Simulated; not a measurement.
# C₂H₅FSSi: single points with varied inputs

How do the results and run time of C₂H₅FSSi respond when the settings are drawn wide?

Program: an electronic-structure code, Gaussian basis. Level of theory: the settings change from run to run. These are calculated values, not measurements.

### 1 The relaxed structure

An earlier PBE0-D4 in a triple-zeta def2 set relaxation fixed the geometry.

SMILES `FC1([SiH3])CS1`, 10 atoms, charge 0, spin multiplicity 1.

Atoms are counted from 1 here; the program's logs count them from 0.

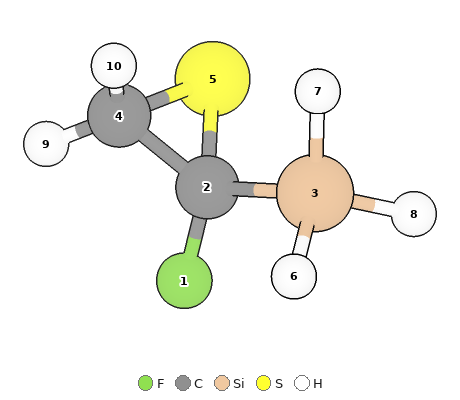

The structure; fluorine green, carbon grey, silicon light orange, sulfur yellow, hydrogen white; atoms are numbered from 1 in the order of the file.

### 2 BLYP/6-31G

Options: coordinates scaled by 1.25, relativity set to scalar.

Contents of in.yaml:

```yaml
crystal:
  periodic: [false, false, false]
  atoms:
    - {symbol: F, position_ang: [-2.384625, -0.054894, 0.040467]}
    - {symbol: C, position_ang: [-0.711649, 0.101927, -0.279612]}
    - {symbol: Si, position_ang: [0.610016, -1.576821, 0.714637]}
    - {symbol: C, position_ang: [-0.122787, 1.836599, -0.505043]}
    - {symbol: S, position_ang: [-0.164910, 0.622010, -2.405818]}
    - {symbol: H, position_ang: [0.195342, -1.716798, 2.520159]}
    - {symbol: H, position_ang: [2.378861, -1.065814, 0.503582]}
    - {symbol: H, position_ang: [0.278698, -3.190536, -0.132608]}
    - {symbol: H, position_ang: [-1.078084, 2.794750, -0.412376]}
    - {symbol: H, position_ang: [1.103012, 2.185576, -0.039887]}
basis:
  gaussian: {orbitals: 6-31G}
hamiltonian: {xc: {name: BLYP}, pseudopotentials: {relativity: scalar}}
output: {forces: true}
```

Started as:

```bash
dft run in.yaml --threads 4 --pin off --events-out ev --progress --plain --max-ram 10444MiB
```

The program printed:

```text
Functional definition: BLYP
  name "BLYP"
  cite "Becke, Phys. Rev. A 38, 3098 (1988) doi:10.1103/PhysRevA.38.3098"
  cite "Lee, Yang & Parr, Phys. Rev. B 37, 785 (1988) doi:10.1103/PhysRevB.37.785"
  parameter beta = 0.0042
  parameter a = 0.04918
  parameter b = 0.132
  parameter c = 0.2533
  parameter d = 0.349
  exchange = b88_x(beta = beta)
  correlation = lyp_c(a = a, b = b, c = c, d = d)
772 factors; integrals over basis functions are off by at most 2.5e-4 eV
mean field evaluation 1: about -23613.7349 eV, gradient 3.4e1 eV
mean field evaluation 2: about -23527.3237 eV, gradient 2.0e2 eV
mean field evaluation 4: about -23614.6631 eV, gradient 2.5e1 eV
mean field evaluation 8: about -23616.4299 eV, gradient 3.6e-1 eV
mean field evaluation 16: about -23616.4202 eV, gradient 6.0e-4 eV
mean field -23616.42024442 eV, -867.8874361980 hartree, gradient 5.3e-5 eV, S^2 0.000000; 0 other end points of the search recorded, 0 dependent functions left out
the calculation of the forces begins
reference -23616.42061356 eV, -867.8874497635 hartree; 28, 28 occupied and 35, 35 virtual orbitals, 772 factors
Total energy: -23616.42061356 eV, -867.8874497635 hartree
Relativity: scalar
Atom 0 at    -2.384625    -0.054894     0.040467 Å, force     3.856765     0.375511    -0.727165 eV/Å
Atom 1 at    -0.711649     0.101927    -0.279612 Å, force    -0.300728     2.133458    -0.558083 eV/Å
Atom 2 at     0.610016    -1.576821     0.714637 Å, force     0.004162    -0.218060     0.098079 eV/Å
Atom 3 at    -0.122787     1.836599    -0.505043 Å, force    -0.716950    -0.532833     0.753014 eV/Å
Atom 4 at    -0.164910     0.622010    -2.405818 Å, force    -0.497962     0.634654     3.448410 eV/Å
Atom 5 at     0.195342    -1.716798     2.520159 Å, force     0.560656     0.240508    -2.576346 eV/Å
Atom 6 at     2.378861    -1.065814     0.503582 Å, force    -2.563661    -0.689838     0.271712 eV/Å
Atom 7 at     0.278698    -3.190536    -0.132608 Å, force     0.461399     2.372682     1.193661 eV/Å
Atom 8 at    -1.078084     2.794750    -0.412376 Å, force     2.962142    -3.094655    -0.406389 eV/Å
Atom 9 at     1.103012     2.185576    -0.039887 Å, force    -3.765823    -1.221425    -1.496892 eV/Å
Dipole moment:     0.537607     0.060058     0.418326 e Å
```

Run time: 0.8 s. Hardware: 4 threads, shared host.

Largest force 4.303 eV/Å, dipole 3.28 D.

### 3 wB97M-V/cc-pVDZ

This run has multiplicity 3, restricted open-shell orbitals, atoms shaken by 0.15 Å.

Contents of in.yaml:

```yaml
crystal:
  periodic: [false, false, false]
  atoms:
    - {symbol: F, position_ang: [-2.013610, -0.062064, 0.005769]}
    - {symbol: C, position_ang: [-0.320107, 0.185350, 0.092351]}
    - {symbol: Si, position_ang: [0.555744, -1.190567, 0.252497]}
    - {symbol: C, position_ang: [-0.236233, 1.157929, -0.660646]}
    - {symbol: S, position_ang: [-0.374041, 0.537991, -1.927572]}
    - {symbol: H, position_ang: [0.385924, -1.380267, 2.157194]}
    - {symbol: H, position_ang: [1.753648, -1.001824, 0.274718]}
    - {symbol: H, position_ang: [0.220996, -2.525485, -0.265524]}
    - {symbol: H, position_ang: [-1.042623, 2.397949, -0.433562]}
    - {symbol: H, position_ang: [0.627633, 2.035554, 0.028316]}
basis:
  gaussian: {orbitals: cc-pVDZ}
magnetization: {spin_polarized: false, initial_magnetization: 2}
hamiltonian: {xc: {name: wB97M-V}}
```

The command is unchanged.

The program printed:

```text
Functional definition: wB97M-V
  name "wB97M-V"
  cite "Mardirossian & Head-Gordon, J. Chem. Phys. 144, 214110 (2016) doi:10.1063/1.4952647"
  cite "Becke, J. Chem. Phys. 107, 8554 (1997) doi:10.1063/1.475007"
  cite "Vydrov & Van Voorhis, J. Chem. Phys. 133, 244103 (2010) doi:10.1063/1.3521275"
  # Of w^i u^j: cxij and so on, Table III.
  parameter omega = 0.3/bohr
  parameter cx = 0.15
  parameter cx01 = 1.007
  parameter cx10 = 0.259
  parameter css00 = 0.443
  parameter css04 = -1.437
  parameter css10 = -4.535
  parameter css20 = -3.390
  parameter css43 = 4.278
  parameter cos00 = 1.000
  parameter cos10 = 1.358
  parameter cos20 = 2.924
  parameter cos21 = -8.812
  parameter cos60 = -1.390
  parameter cos61 = 9.142
  parameter b = 6.0
  parameter c = 0.01
  gx(w, u) = 1 - cx + cx01*u + cx10*w
  gss(w, u) = css00 + css04*u^4 + css10*w + css20*w^2 + css43*w^4*u^3
  gos(w, u) = cos00 + cos10*w + (cos20 + cos21*u)*w^2 + (cos60 + cos61*u)*w^6
  exchange = spin_sum(e_x_unif_sr(omega)*gx(b97_w, b97_u_x)) + cx*exact_x_sr(omega) + exact_x_lr(omega)
  correlation = spin_sum(e_c_pw_mod_same_spin*gss(b97_w, b97_u_same))
      + integral(e_c_pw_mod_opposite_spin*gos(b97_w_opposite, b97_u_opposite)) + vv10(b, c)
985 factors; integrals over basis functions are off by at most 1.2e-3 eV
314 factors; integrals over basis functions are off by at most 1.2e-5 eV
mean field evaluation 1: about -23563.9171 eV, gradient 3.8e1 eV
mean field evaluation 2: about -23564.0751 eV, gradient 3.7e1 eV
mean field evaluation 4: about -23567.3974 eV, gradient 1.6e1 eV
mean field evaluation 8: about -23568.0141 eV, gradient 1.6e0 eV
mean field evaluation 16: about -23568.0364 eV, gradient 1.9e-2 eV
mean field evaluation 32: about -23568.0365 eV, gradient 4.3e-5 eV
mean field -23568.03646138 eV, -866.1093649670 hartree, gradient 4.3e-5 eV, S^2 2.000000; 4 other end points of the search recorded, 0 dependent functions left out
reference -23568.03650357 eV, -866.1093665172 hartree; 29, 27 occupied and 74, 76 virtual orbitals, 985 factors
Total energy: -23568.03650357 eV, -866.1093665172 hartree
```

Wall time 16 s (4 threads, shared host); peak memory 0.56 GiB.

### 4 B2GP-PLYP/6-31G*

Contents of in.yaml:

```yaml
crystal:
  periodic: [false, false, false]
  atoms:
    - {symbol: F, position_ang: [-1.907700, -0.043915, 0.032373]}
    - {symbol: C, position_ang: [-0.569319, 0.081542, -0.223689]}
    - {symbol: Si, position_ang: [0.488012, -1.261457, 0.571710]}
    - {symbol: C, position_ang: [-0.098229, 1.469279, -0.404035]}
    - {symbol: S, position_ang: [-0.131928, 0.497608, -1.924655]}
    - {symbol: H, position_ang: [0.156274, -1.373438, 2.016127]}
    - {symbol: H, position_ang: [1.903089, -0.852651, 0.402866]}
    - {symbol: H, position_ang: [0.222958, -2.552429, -0.106087]}
    - {symbol: H, position_ang: [-0.862467, 2.235800, -0.329901]}
    - {symbol: H, position_ang: [0.882410, 1.748461, -0.031910]}
basis:
  gaussian: {orbitals: "6-31G*"}
hamiltonian: {xc: {name: B2GP-PLYP}}
output: {forces: true}
```

The command is unchanged.

The program printed:

```text
Functional definition: B2GP-PLYP
  name "B2GP-PLYP"
  cite "Karton, Tarnopolsky, Lamère, Schatz & Martin, J. Phys. Chem. A 112, 12868 (2008) doi:10.1021/jp801805p"
  cite "Becke, Phys. Rev. A 38, 3098 (1988) doi:10.1103/PhysRevA.38.3098"
  cite "Lee, Yang & Parr, Phys. Rev. B 37, 785 (1988) doi:10.1103/PhysRevB.37.785"
  parameter a = 0.65
  parameter c = 0.36
  exchange = (1 - a)*b88_x + a*exact_x
  correlation = (1 - c)*lyp_c + c*(mp2_os + mp2_ss)
908 factors; integrals over basis functions are off by at most 1.4e-3 eV
mean field evaluation 1: about -23558.6950 eV, gradient 2.3e1 eV
mean field evaluation 2: about -23558.7556 eV, gradient 2.3e1 eV
mean field evaluation 4: about -23559.9652 eV, gradient 2.9e0 eV
mean field evaluation 8: about -23559.9866 eV, gradient 8.1e-2 eV
mean field evaluation 16: about -23559.9867 eV, gradient 4.4e-5 eV
mean field -23559.98665198 eV, -865.8135399278 hartree, gradient 4.0e-6 eV, S^2 0.000000; 0 other end points of the search recorded, 0 dependent functions left out
13 core orbitals not correlated: weight in the atoms' cores, before any rotation towards them, 1.000 or more for the frozen orbitals, at most 0.000 for the correlated occupied ones
reference -23559.98676282 eV, -865.8135440012 hartree; 15, 15 occupied and 65, 65 virtual orbitals, 908 factors
second order -20.07816517 eV of doubles, -0.00000000 eV of singles
the calculation of the forces begins
Total energy: -23567.21490229 eV, -866.0791732271 hartree
Atom 0 at    -1.907700    -0.043915     0.032373 Å, force    -0.348095    -0.046916     0.087498 eV/Å
Atom 1 at    -0.569319     0.081542    -0.223689 Å, force     0.286417    -0.057143     0.143530 eV/Å
Atom 2 at     0.488012    -1.261457     0.571710 Å, force     0.064892    -0.138882     0.144906 eV/Å
Atom 3 at    -0.098229     1.469279    -0.404035 Å, force     0.008225     0.227963     0.280830 eV/Å
Atom 4 at    -0.131928     0.497608    -1.924655 Å, force     0.030400    -0.062585    -0.658022 eV/Å
Atom 5 at     0.156274    -1.373438     2.016127 Å, force     0.018979     0.002542    -0.085231 eV/Å
Atom 6 at     1.903089    -0.852651     0.402866 Å, force    -0.076705    -0.035619     0.021077 eV/Å
Atom 7 at     0.222958    -2.552429    -0.106087 Å, force     0.009068     0.077235     0.044571 eV/Å
Atom 8 at    -0.862467     2.235800    -0.329901 Å, force     0.037624    -0.006311     0.023799 eV/Å
Atom 9 at     0.882410     1.748461    -0.031910 Å, force    -0.030806     0.039716    -0.002959 eV/Å
Dipole moment:     0.250880     0.135599     0.279526 e Å
```

It took 3.5 s on 4 threads, shared host.

Largest force 0.662 eV/Å, dipole 1.92 D.

### 5 r2SCAN50/ANO-RCC-VTZP

This run has multiplicity 3, restricted open-shell orbitals, a point charge of 0.50 e beside it.

Changes to in.yaml since step 4:

```diff
@@ -14,4 +14,4 @@
 basis:
-  gaussian: {orbitals: "6-31G*"}
-hamiltonian: {xc: {name: B2GP-PLYP}}
-output: {forces: true}
+  gaussian: {orbitals: ANO-RCC-VTZP, point_charges: [{charge: 0.50, position_ang: [4.665, -0.491, 1.000]}]}
+magnetization: {spin_polarized: false, initial_magnetization: 2}
+hamiltonian: {xc: {name: r2SCAN50}}
```

Launched as before.

The program printed:

```text
Functional definition: r2SCAN50
  name "r2SCAN50"
  cite "Bursch, Neugebauer, Ehlert & Grimme, J. Chem. Phys. 156, 134105 (2022) doi:10.1063/5.0086040"
  cite "Furness, Kaplan, Ning, Perdew & Sun, J. Phys. Chem. Lett. 11, 8208 (2020) doi:10.1021/acs.jpclett.0c02405"
  cite "Furness, Kaplan, Ning, Perdew & Sun, J. Phys. Chem. Lett. 11, 9248 (2020) doi:10.1021/acs.jpclett.0c03077"
  parent r2scan
  parameter a = 0.5
  parameter k0 = 0.174
  parameter k1 = 0.065
  parameter a1 = 4.9479
  exchange = (1 - a)*r2scan_x(k0 = k0, k1 = k1, a1 = a1) + a*exact_x
  correlation = r2scan_c
1850 factors; their error is unknown
mean field evaluation 1: about -23622.8576 eV, gradient 3.6e1 eV
mean field evaluation 2: about -23616.8708 eV, gradient 5.3e1 eV
mean field evaluation 4: about -23626.1874 eV, gradient 4.4e0 eV
mean field evaluation 8: about -23626.2824 eV, gradient 1.6e-1 eV
mean field evaluation 16: about -23626.6725 eV, gradient 5.7e-3 eV
mean field evaluation 32: about -23445.6405 eV, gradient 2.4e2 eV
mean field -23626.67252637 eV, -868.2642006102 hartree, gradient 1.7e-5 eV, S^2 2.000000; 6 other end points of the search recorded, 0 dependent functions left out
reference -23626.67255092 eV, -868.2642015125 hartree; 29, 27 occupied and 199, 201 virtual orbitals, 1850 factors
Total energy: -23626.67255092 eV, -868.2642015125 hartree
Relativity: scalar
```

Run time: 51 s. Hardware: 4 threads, shared host; peak memory 1.3 GiB.

### 6 RPBE/ANO-RCC-VTZP

Set apart from the defaults: charge +1, multiplicity 2, coordinates scaled by 1.05, D3(BJ) with three-body dispersion.

Contents of in.yaml:

```yaml
crystal:
  periodic: [false, false, false]
  atoms:
    - {symbol: F, position_ang: [-2.003085, -0.046111, 0.033992]}
    - {symbol: C, position_ang: [-0.597785, 0.085619, -0.234874]}
    - {symbol: Si, position_ang: [0.512413, -1.324530, 0.600295]}
    - {symbol: C, position_ang: [-0.103141, 1.542743, -0.424236]}
    - {symbol: S, position_ang: [-0.138524, 0.522489, -2.020887]}
    - {symbol: H, position_ang: [0.164087, -1.442110, 2.116933]}
    - {symbol: H, position_ang: [1.998244, -0.895284, 0.423009]}
    - {symbol: H, position_ang: [0.234106, -2.680050, -0.111391]}
    - {symbol: H, position_ang: [-0.905590, 2.347590, -0.346396]}
    - {symbol: H, position_ang: [0.926530, 1.835884, -0.033505]}
basis:
  gaussian: {orbitals: ANO-RCC-VTZP}
total_charge: 1
magnetization: {spin_polarized: true, initial_magnetization: 1}
hamiltonian: {xc: {name: RPBE}, dispersion: d3bjatm}
output: {forces: true}
```

Launched as before.

The program printed:

```text
Functional definition: RPBE
  name "RPBE"
  cite "Hammer, Hansen & Nørskov, Phys. Rev. B 59, 7413 (1999) doi:10.1103/PhysRevB.59.7413"
  cite "Perdew, Burke & Ernzerhof, Phys. Rev. Lett. 77, 3865 (1996) doi:10.1103/PhysRevLett.77.3865"
  parameter kappa = 0.804
  parameter beta = 0.06672455060314922
  exchange = rpbe_x(kappa = kappa, mu = beta*pi^2/3)
  correlation = pbe_c(beta = beta)
1603 factors; their error is unknown
mean field evaluation 1: about -23606.0415 eV, gradient 6.5e1 eV
mean field evaluation 2: about -23399.6917 eV, gradient 2.1e2 eV
mean field evaluation 4: about -23619.3580 eV, gradient 4.2e1 eV
mean field evaluation 8: about -23625.9503 eV, gradient 9.6e-1 eV
mean field evaluation 16: about -23625.8938 eV, gradient 2.4e-3 eV
mean field evaluation 32: about -23625.7610 eV, gradient 4.6e0 eV
mean field -23625.89376959 eV, -868.2355818265 hartree, gradient 7.7e-5 eV, S^2 0.754948; 4 other end points of the search recorded, 0 dependent functions left out
the calculation of the forces begins
reference -23625.89382761 eV, -868.2355839586 hartree; 28, 27 occupied and 200, 201 virtual orbitals, 1603 factors
Total energy: -23627.16797884 eV, -868.2824081527 hartree
Relativity: scalar
Atom 0 at    -2.003085    -0.046111     0.033992 Å, force     2.372451     0.200940    -0.748767 eV/Å
Atom 1 at    -0.597785     0.085619    -0.234874 Å, force    -1.088126     1.133347     0.672308 eV/Å
Atom 2 at     0.512413    -1.324530     0.600295 Å, force     0.576652    -0.925759     0.079867 eV/Å
Atom 3 at    -0.103141     1.542743    -0.424236 Å, force    -0.468318    -0.916783     0.523567 eV/Å
Atom 4 at    -0.138524     0.522489    -2.020887 Å, force    -0.223568     0.468869     1.252809 eV/Å
Atom 5 at     0.164087    -1.442110     2.116933 Å, force     0.016542     0.381090    -0.974802 eV/Å
Atom 6 at     1.998244    -0.895284     0.423009 Å, force    -1.030213    -0.089347    -0.014862 eV/Å
Atom 7 at     0.234106    -2.680050    -0.111391 Å, force     0.083742     1.045464     0.351737 eV/Å
Atom 8 at    -0.905590     2.347590    -0.346396 Å, force     0.906976    -0.814302    -0.491744 eV/Å
Atom 9 at     0.926530     1.835884    -0.033505 Å, force    -1.146139    -0.483518    -0.650112 eV/Å
Dipole moment:     0.441459     0.415193    -0.182212 e Å
```

Wall time 12 s (4 threads, shared host); peak memory 0.74 GiB.

Largest force 2.496 eV/Å, ⟨S²⟩ 0.755.

### 7 HSE06/def2-mTZVPP

This run has charge -1, multiplicity 2, a grid of angular degree 47, finite nuclei, a point charge of 0.50 e beside it, D3(BJ) with three-body dispersion.

Contents of in.yaml:

```yaml
crystal:
  periodic: [false, false, false]
  atoms:
    - {symbol: F, position_ang: [-1.907700, -0.043915, 0.032373]}
    - {symbol: C, position_ang: [-0.569319, 0.081542, -0.223689]}
    - {symbol: Si, position_ang: [0.488012, -1.261457, 0.571710]}
    - {symbol: C, position_ang: [-0.098229, 1.469279, -0.404035]}
    - {symbol: S, position_ang: [-0.131928, 0.497608, -1.924655]}
    - {symbol: H, position_ang: [0.156274, -1.373438, 2.016127]}
    - {symbol: H, position_ang: [1.903089, -0.852651, 0.402866]}
    - {symbol: H, position_ang: [0.222958, -2.552429, -0.106087]}
    - {symbol: H, position_ang: [-0.862467, 2.235800, -0.329901]}
    - {symbol: H, position_ang: [0.882410, 1.748461, -0.031910]}
basis:
  gaussian: {orbitals: def2-mTZVPP, final_grid: {core_spheres: 20, valence_spheres: 16, degree: 47}, nuclear_model: gaussian, point_charges: [{charge: 0.50, position_ang: [6.547, -0.980, -0.957]}]}
total_charge: -1
magnetization: {spin_polarized: true, initial_magnetization: 1}
hamiltonian: {xc: {name: HSE06}, dispersion: d3bjatm}
output: {forces: true}
```

Same command.

The program printed:

```text
Functional definition: HSE06
  name "HSE06"
  cite "Heyd, Scuseria & Ernzerhof, J. Chem. Phys. 118, 8207 (2003) doi:10.1063/1.1564060"
  cite "Krukau, Vydrov, Izmaylov & Scuseria, J. Chem. Phys. 125, 224106 (2006) doi:10.1063/1.2404663"
  cite "Heyd & Scuseria, J. Chem. Phys. 120, 7274 (2004) doi:10.1063/1.1668634"
  cite "Ernzerhof & Perdew, J. Chem. Phys. 109, 3313 (1998) doi:10.1063/1.476928"
  cite "Perdew, Burke & Ernzerhof, Phys. Rev. Lett. 77, 3865 (1996) doi:10.1103/PhysRevLett.77.3865"
  parent pbe
  parameter a = 0.25
  parameter omega = 0.11/bohr
  # The whole range is PBE's own exchange, as in plane waves. The composition of these papers is wPBEh.
  exchange = pbe_x - a*pbe_x_sr(omega) + a*exact_x_sr(omega)
  correlation = pbe_c
1295 factors; integrals over basis functions are off by at most 1.6e-3 eV
107 factors; integrals over basis functions are off by at most 4.4e-7 eV
mean field evaluation 1: about -23570.7179 eV, gradient 2.3e1 eV
mean field evaluation 2: about -23568.2209 eV, gradient 3.5e1 eV
mean field evaluation 4: about -23572.8164 eV, gradient 5.9e0 eV
mean field evaluation 8: about -23573.1176 eV, gradient 1.5e-1 eV
mean field evaluation 16: about -23573.1177 eV, gradient 8.4e-4 eV
mean field evaluation 32: about -23572.5459 eV, gradient 5.0e0 eV
mean field -23573.11774143 eV, -866.2960985646 hartree, gradient 3.4e-5 eV, S^2 0.754272; 3 other end points of the search recorded, 0 dependent functions left out
the calculation of the forces begins
reference -23573.11778615 eV, -866.2961002077 hartree; 29, 28 occupied and 112, 113 virtual orbitals, 1295 factors
Total energy: -23573.28750421 eV, -866.3023372316 hartree
Atom 0 at    -1.907700    -0.043915     0.032373 Å, force    -0.943525     0.110808     0.264286 eV/Å
Atom 1 at    -0.569319     0.081542    -0.223689 Å, force     0.390969    -0.615747     0.829900 eV/Å
Atom 2 at     0.488012    -1.261457     0.571710 Å, force     0.233068    -0.339307     0.606832 eV/Å
Atom 3 at    -0.098229     1.469279    -0.404035 Å, force    -0.096143     0.800004     0.583216 eV/Å
Atom 4 at    -0.131928     0.497608    -1.924655 Å, force     0.442309    -0.159319    -2.556019 eV/Å
Atom 5 at     0.156274    -1.373438     2.016127 Å, force     0.104757    -0.126110     0.170075 eV/Å
Atom 6 at     1.903089    -0.852651     0.402866 Å, force     0.127159     0.158643    -0.048103 eV/Å
Atom 7 at     0.222958    -2.552429    -0.106087 Å, force    -0.121279    -0.060000    -0.169297 eV/Å
Atom 8 at    -0.862467     2.235800    -0.329901 Å, force    -0.000711     0.159977     0.149408 eV/Å
Atom 9 at     0.882410     1.748461    -0.031910 Å, force     0.022428     0.071172     0.149888 eV/Å
Dipole moment:    -0.385387     0.617064     0.052220 e Å
```

It took 9.5 s on 4 threads, shared host; peak memory 0.56 GiB.

Largest force 2.599 eV/Å, ⟨S²⟩ 0.754.

(Part 1 of 2 ends here.)
